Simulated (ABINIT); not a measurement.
# Phonon dispersion of Ba by LDA and PBEsol

Barium (Ba) in the cubic space group Im3̄m. Each set was computed in ABINIT at the lattice constants that its functional gives at zero pressure. Both runs share their settings: phonons by linear response on a 4 × 4 × 4 mesh of wavevectors (a plane-wave cutoff of 585 eV and 8 × 8 × 8 k-points).

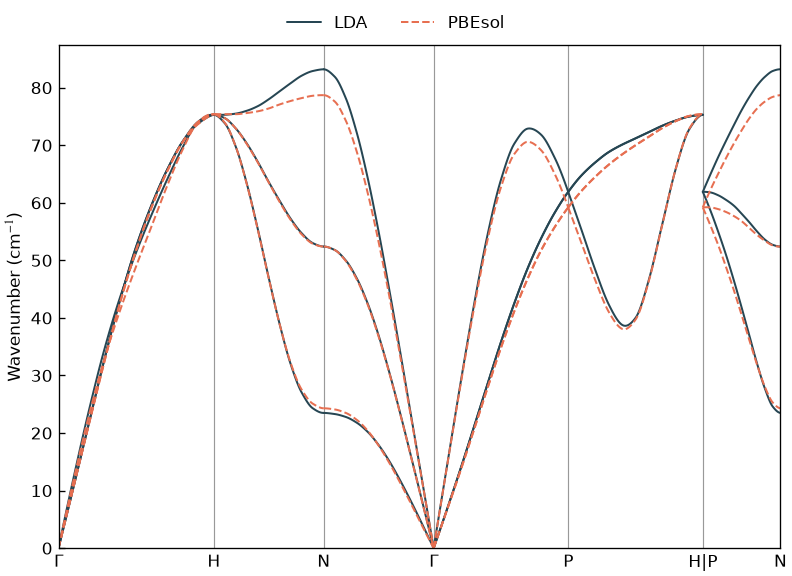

| functional | lattice constants | highest frequency on the path |
| --- | --- | --- |
| LDA | a = 4.769 Å | 83.2 cm⁻¹ |
| PBEsol | a = 4.891 Å | 78.7 cm⁻¹ |

The larger the cell, the lower the top of the spectrum: from LDA to PBEsol the volume grows by 7.9 % and the highest frequency falls by 5.4 %. At H the lowest branch lies at 75.3 cm⁻¹ (LDA) and 75.4 cm⁻¹ (PBEsol).

Wall times in the study that this comes from, which may hold more runs than are used here (ABINIT, Ba, 1 atom, k-mesh 8×8×8, cutoff 21.5 Ha), on shared hosts:

| run | level | q-mesh | hardware | wall time |
| --- | --- | --- | --- | --- |
| single point | LDA | – | 4 MPI ranks of Intel Xeon Platinum 8559C (Emerald Rapids) | 5.9 s |
| phonons by linear response | LDA | 4×4×4 | 4 MPI ranks of Intel Xeon Platinum 8559C (Emerald Rapids) | 11 min |
| phonon dispersion | LDA | 4×4×4 | 1 thread of Intel Xeon Platinum 8559C (Emerald Rapids) | 0.88 s |
| single point | PBEsol | – | 4 MPI ranks of AMD EPYC 9R14 (Zen 4) | 6.2 s |
| phonons by linear response | PBEsol | 4×4×4 | 4 MPI ranks of AMD EPYC 9R14 (Zen 4) | 8.3 min |
| phonon dispersion | PBEsol | 4×4×4 | 1 thread of AMD EPYC 9R14 (Zen 4) | 0.76 s |

Each time is that of one step. Some steps read the files of earlier runs, which need not all be listed here.
